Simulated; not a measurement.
Run report: LiAs$_{2}$P$_{2}$, single-point calculation

LiAs$_{2}$P$_{2}$ (5 atoms in the cell), computed with DFT PBE, scalar-relativistic, plane waves, PAW, no spin polarisation.

The structure was made by a generator, so it may or may not be a known phase. Figures and captions count atoms from 1; the log counts them from 0 in places.

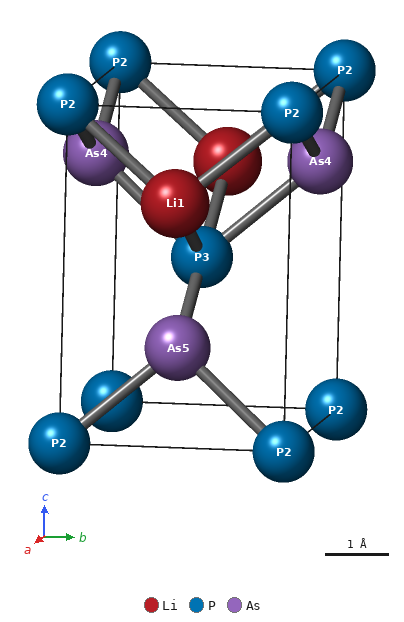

*The input geometry (ball-and-stick view of the cell of the calculation, seen slightly off an axis; atoms are numbered from 1 in the order of the input). An atom can appear more than once, as a periodic image.*

Input file
```yaml
crystal:
  lattice:
    - [4.02242937, 0.0, 0.0]
    - [0.0, 3.685264, 0.0]
    - [-0.64606749, 0.0, 5.41698366]
  atoms:
    - { symbol: Li, position: [0.04815833, 0.5, 0.72592084] }
    - { symbol: P, position: [0.0, 0.0, 0.0] }
    - { symbol: P, position: [0.5, 0.5, 0.5] }
    - { symbol: As, position: [0.42964999, 0.0, 0.78517501] }
    - { symbol: As, position: [0.92964999, 0.5, 0.28517501] }
basis:
  ecutwfc: 420
kpoints:
  mp_grid: { grid: [4, 6, 4] }
hamiltonian:
  xc: pbe
scf:
  occupations: { method: gaussian, width: 0.1 }
  lower_state_search: "off"
output:
  forces: true
  stress: true
  eigenvalues: true
```

Machine: 1 thread of Intel Xeon @ 2.50GHz (Skylake/Cascade Lake), 189 GiB of memory available, shared host.

Launched with:
```bash
dft run input.yaml --threads 1 --pin off --max-ram 2560MiB --backend cpu --events-out ev --progress --plain --runs-dir out
```

What the program printed
```
Engine: dft, x86_64-unknown-linux-gnu
Pseudopotentials: kind: paw
Pseudopotential: Li, paw, valence charge 3, recommended cutoff 420 eV (normal), Li.paw
Pseudopotential: P, paw, valence charge 5, recommended cutoff 420 eV (normal), P.paw
Pseudopotential: As, paw, valence charge 15, recommended cutoff 420 eV (normal), As.paw
Functional definition: PBE
  parameter kappa = 0.804
  parameter beta = 0.06672455060314922
  exchange = pbe_x(kappa = kappa, mu = beta*pi^2/3)
  correlation = pbe_c(beta = beta)
Crystal: 5 atoms, lattice volume = 80.300 Å³
Basis set: ecut = 420 eV, 1559 PW (Γ), exchange–correlation on 54×50×80 points (8 copies of the dense FFT grid, shifted against one another)
Bands: 27, of which v1, the nominal top of the filled ones, is band 22 counted from 1 (21 counted from 0)
Symmetry: 2 space group operations
Space group: Pm (ITA 6), of the structure as read, at distance tolerance 4.3e-5 Å
k-points: 40 of 96 (time reversal used)
Non-local potential: Li, projectors of the file, l = 0: 3, l = 1: 2, l = 2: 1
Non-local potential: P, projectors of the file, l = 0: 2, l = 1: 2, l = 2: 2
Non-local potential: As, projectors of the file, l = 0: 2, l = 1: 2, l = 2: 3, l = 3: 1
PAW form: soft (Blöchl's): semilocal exchange-correlation on the pseudo side does not see the compensation charge
PAW one-centre angular grid: Li, 110 points (default); XC on 64 Gauss nodes
PAW one-centre angular grid: P, 110 points (default); XC on 64 Gauss nodes
PAW one-centre angular grid: As, 590 points (default); XC on 64 Gauss nodes
Initial density: superposition of atomic densities (neutral atoms: chi_scale 0, normalization atom), corrected by the library's trained network
Initial wavefunctions: pseudopotential atomic-orbital guess
Functional: x = pbe(κ = 0.804, μ = 0.2195149727645171), c = pbe(β = 0.06672455060314922)
SCF iter   1: F=—  HF=-11425.441180 eV  |F-HF|=—  |Δ(HF+E_count)|=         —  Δρ=4.57e-3  dr2=2.31e-2  ethr=1.77e-3  ⟨swp⟩=7.4  Hψ=5271  notcnv=0
preconditioner: auto → Kerker (q_TF=auto, 2.459 Å⁻¹)  [metal: Δε(μ)=0.008 eV  Ē_g=9.314 eV  σ=0.100 eV  W_gap=0.05  n_scr=20 (ndim 8)  ℏωp=19.0 eV  f_vac=0.000  D(μ)=3.84/eV (n_scr^D=34)]
SCF iter   2: F=—  HF=-11425.435353 eV  |F-HF|=—  |Δ(HF+E_count)|=   5.83e-3  Δρ=2.69e-3  dr2=8.26e-3  ethr=5.36e-5  ⟨swp⟩=2.0  Hψ=1541  notcnv=0
SCF iter   3: F=—  HF=-11425.433271 eV  |F-HF|=—  |Δ(HF+E_count)|=   2.08e-3  Δρ=5.23e-4  dr2=2.94e-4  ethr=1.92e-5  ⟨swp⟩=2.0  Hψ=1437  notcnv=0
SCF iter   4: F=—  HF=-11425.433203 eV  |F-HF|=—  |Δ(HF+E_count)|=   6.82e-5  Δρ=2.71e-4  dr2=9.17e-5  ethr=6.83e-7  ⟨swp⟩=2.0  Hψ=1888  notcnv=0
SCF iter   5: F=—  HF=-11425.433206 eV  |F-HF|=—  |Δ(HF+E_count)|=   3.73e-6  Δρ=1.15e-4  dr2=2.41e-5  ethr=2.13e-7  ⟨swp⟩=2.4  Hψ=1899  notcnv=0
SCF iter   6: F=—  HF=-11425.433208 eV  |F-HF|=—  |Δ(HF+E_count)|=   1.72e-6  Δρ=3.85e-5  dr2=3.37e-6  ethr=5.60e-8  ⟨swp⟩=2.8  Hψ=1464  notcnv=0
SCF iter   7: F=—  HF=-11425.433208 eV  |F-HF|=—  |Δ(HF+E_count)|=   1.34e-7  Δρ=9.79e-6  dr2=2.14e-7  ethr=7.85e-9  ⟨swp⟩=2.8  Hψ=1947  notcnv=0
SCF iter   8: F=-11425.433208 eV  HF=-11425.433208 eV  |F-HF|=1.98e-8  |Δ(HF+E_count)|=   1.71e-9  Δρ=3.68e-6  dr2=1.91e-8  ethr=2.33e-10  ⟨swp⟩=8.5  Hψ=4863  notcnv=0
SCF 1 converged in 8 iterations: F = -11425.433208 eV  dr2 = 1.91e-8
  greatest PAW one-centre occupation: 1.000 electrons in one spin orbital (limit 2), on the Li atom at site 0 (counted from 0), in its partial waves of l = 0
```

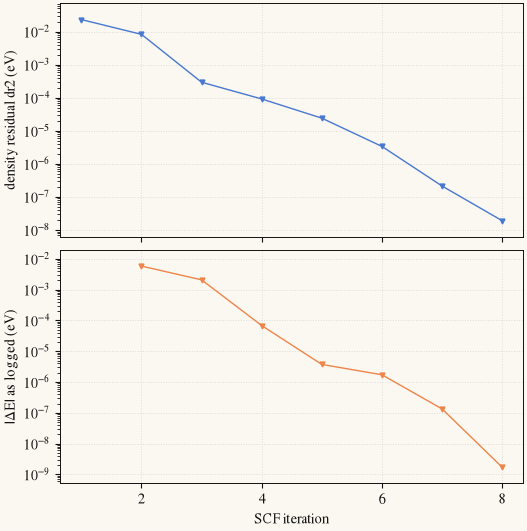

*Convergence of the self-consistent field: density residual dr2 and size of the energy change against the SCF iteration.*

The residual falls at every step.

```
SCF converged after 8 iterations
Free energy (F): -11425.433208 eV
Harris-Foulkes:  -11425.433208 eV  (|F-HF|=1.98e-8)
Internal energy: -11425.413896 eV  (E = F + TS)
E sigma→0 (E₀):  -11425.423552 eV
Entropy (-TS):   -0.019313 eV (-3.863 meV/atom)
Fermi energy:    10.585411 eV
--- Per-component energies (eV) ---
  E_band       = -513.344443
  E_kinetic    = 382.224943
  E_local      = -3912.589373  (includes V_loc(G=0)·N_el)
  E_nonlocal   = -1304.531266
  E_hartree    = 2092.459998
  E_xc         = -297.817467
  E_vxc        = -301.357167  (∫ρ·V_xc dr)
  E_paw        = -4829.356580  (= ΣΔE_a)
  E_vpaw       = 437.988506  (= ΣTr[D̂ρ^β])
  E_aug_tail   = 0.000038  (compensation charges beyond the density's cutoff)
  E_ewald      = -3555.804189
  E_smearing   = -0.019313  (= −TS)
  E_closure    = -0.000000  (closes the sum)
  Σ components = -11425.433208   (vs F -11425.433208, Δ=0.00e0)
--- Forces (eV/Å), atoms counted from 1 ---
  atom   1  Li    -0.68787154    -0.00000000     0.45275464
  atom   2  P     -0.22833683    -0.00000000     0.66674786
  atom   3  P      0.39011520     0.00000000    -0.17269220
  atom   4  As     0.78250374     0.00000000     0.02113815
  atom   5  As    -0.25646423     0.00000000    -0.96796744
  max |Σ_I F_I| component: 5.37e-5 eV/Å
--- Stress (GPa, compression-positive) ---
       26.783990       0.000000      -8.047456
        0.000000      18.481570      -0.000000
       -8.047456      -0.000000      24.702389
  P = ⅓ Tr σ = 23.3226 GPa (233.226 kbar)
--- Band table (eV; the first three rows and the last of 40) ---
  k-point 0: bands = ["-35.7200", "-26.0222", "-25.9911", "-25.9845", "-25.9828", "-25.9524", "-25.9405", "-25.9399", "-25.9390", "-25.8934", "-25.8892", "-5.3852", "-2.1515", "-1.0978", "4.0805", "5.3699", "5.3988", "6.2826", "7.6648", "8.6922", "8.7209", "10.0726", "10.1046", "10.1102", "11.1360", "15.9204", "16.1501"]
  k-point 1: bands = ["-35.7200", "-26.0221", "-25.9911", "-25.9845", "-25.9829", "-25.9524", "-25.9404", "-25.9399", "-25.9391", "-25.8934", "-25.8893", "-5.1425", "-3.2739", "0.2908", "3.9689", "4.4401", "5.6187", "6.4566", "7.6776", "7.9046", "8.7775", "9.7970", "10.3737", "11.3532", "12.1895", "14.4845", "14.8342"]
  k-point 2: bands = ["-35.7200", "-26.0221", "-25.9910", "-25.9845", "-25.9829", "-25.9525", "-25.9402", "-25.9399", "-25.9392", "-25.8934", "-25.8893", "-4.4819", "-4.3615", "2.1450", "2.1996", "5.1371", "5.4547", "6.1348", "6.7372", "8.4279", "8.6954", "10.3247", "10.6500", "12.6239", "12.9874", "13.2232", "13.2485"]
  k-point 39: bands = ["-35.7183", "-26.0208", "-25.9899", "-25.9856", "-25.9819", "-25.9514", "-25.9411", "-25.9407", "-25.9367", "-25.8905", "-25.8901", "-2.1532", "-1.9482", "-1.2324", "-1.0545", "3.7212", "3.8400", "4.4538", "4.6042", "10.0145", "10.8739", "11.1337", "11.2276", "13.5828", "13.7317", "14.3517", "14.5460"]
```

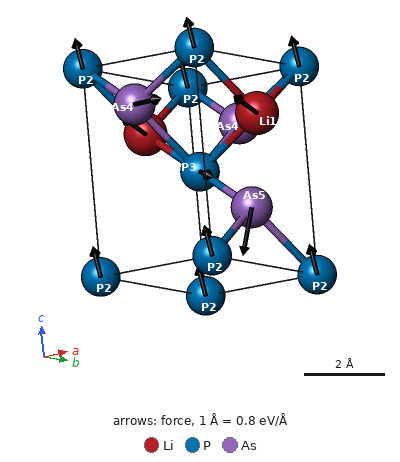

*Forces on the atoms as black arrows (ball-and-stick view of the cell of the calculation, seen at an oblique angle; atoms are numbered from 1 in the order of the input).*

The largest act on As5 (1.00 eV/Å); Li1 (0.82 eV/Å); As4 (0.78 eV/Å); P2 (0.70 eV/Å), among others. The geometry is not a stationary point of this energy.

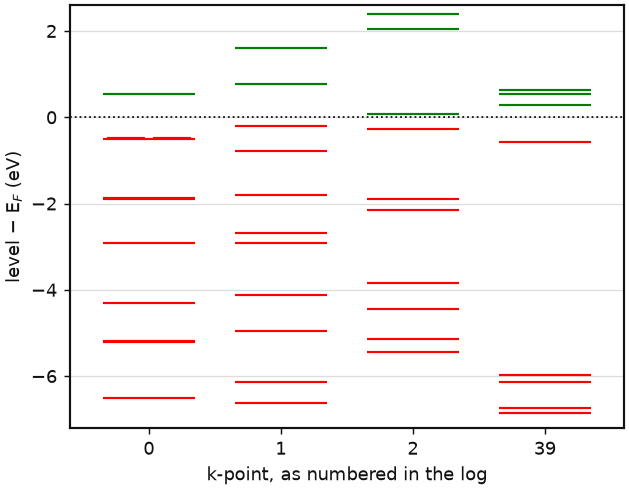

*Kohn–Sham levels near the Fermi level (dotted) at the few k-points that the log prints; levels within 0.02 eV of each other stand side by side.*

The system is metallic on the full mesh.

Key numbers

- outcome: converged
- space group (tolerance 0.01 Å): Pm (6)
- electrons treated: 43
- free energy: −11425.4332 eV
- Fermi energy: 10.585 eV
- gap on the k-point mesh: none (metallic)
- pressure: 23.32 GPa
- largest force (length of the vector): 1.001 eV/Å
- wall time: 16 s
- peak memory: 0.37 GiB

Notes

The cell is under a pressure of 23 GPa at this level, so it is not at its equilibrium volume.
